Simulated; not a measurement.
**CeAg: density, localisation and related maps**

The calculation's input:

```
crystal:
  lattice:
    - [3.739, 0.0, 0.0]
    - [0.0, 3.739, 0.0]
    - [0.0, 0.0, 3.811]
  atoms:
    - { symbol: Ce, position: [0.5, 0.5, 0.5], spin: 1.0 }
    - { symbol: Ag, position: [0.0, 0.0, 0.0] }
hamiltonian:
  xc: pbe
  pseudopotentials: { kind: paw }
magnetization:
  spin_polarized: true
kpoints:
  mp_grid: { grid: [7, 7, 7] }
scf:
  occupations: { method: fermi_dirac, width: 0.05 }
output:
  forces: true
  stress: true
  eigenvalues: true
  write_density: true
  write_potential: true
  elf: true
  volumetric_format: npy
```

Launched as:

```sh
dft run input.yaml --threads 2 --pin off --max-ram 5120MiB --backend cpu --events-out ev --progress --plain --runs-dir out
```

Below, planes, directions and counts refer to the conventional cell (a = 3.74 Å, b = 3.74 Å, c = 3.81 Å, α = 90.00°, β = 90.00°, γ = 90.00°).

Space group P4/mmm; the SCF solution may not be the lowest one; no Hubbard U on the f states and no spin–orbit coupling; spin-polarised.

Theory: the program Kohn-Sham DFT of a periodic cell, PBE, built-in PAW.

In a PAW calculation such maps are meaningful between the atoms, not at the nuclei.

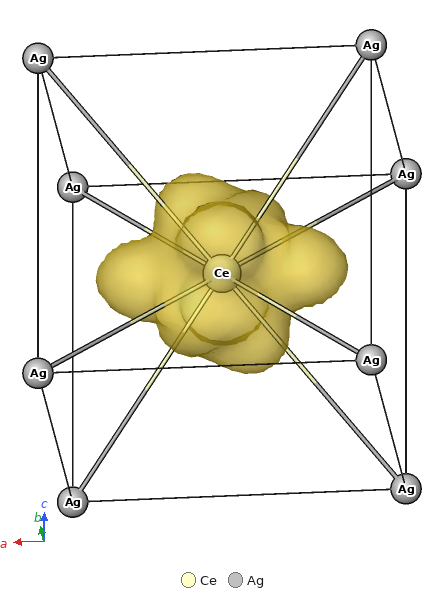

Figure 1. Isosurfaces of the magnetisation density (up minus down) at +0.04 (yellow) and −0.04 e/Å³ (cyan), seen at an oblique angle. Sticks mark near contacts.

**Describe the spin distribution.**

The spin density sits on Ce: +1.1 μB in one cell of 2 atoms, with smaller moments on Ag (up to +0.05 μB): parallel moments, as they must be, since the calculation's own cell holds one magnetic site. The cell of the calculation (2 atoms) carries 1.4 μB of net spin moment. Only one sign reaches the isovalue.

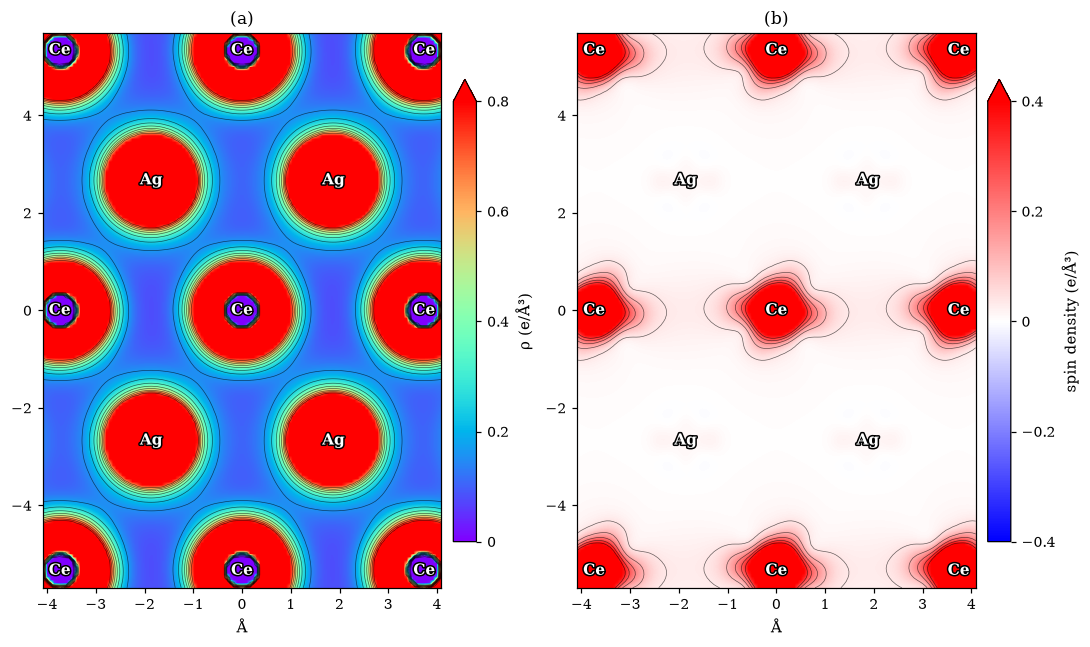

Figure 2. (a) valence pseudo-density; (b) magnetisation density (up minus down) on the (101̄) plane of the conventional cell.

**Read the bonding off the picture.**

Atoms in the plane: Ce and Ag. Ce–Ag (3.26 Å): the density is about 0.15 e/Å³ at the midpoint. Between the atoms the lowest density in this plane is 0.08 e/Å³.

Cost: the PBE single point behind this (2 atoms in its input) took 64 s of wall time on 2 threads of Arm Neoverse V1, with a peak memory of 0.75 GiB. The host was shared, and the program was a development build.
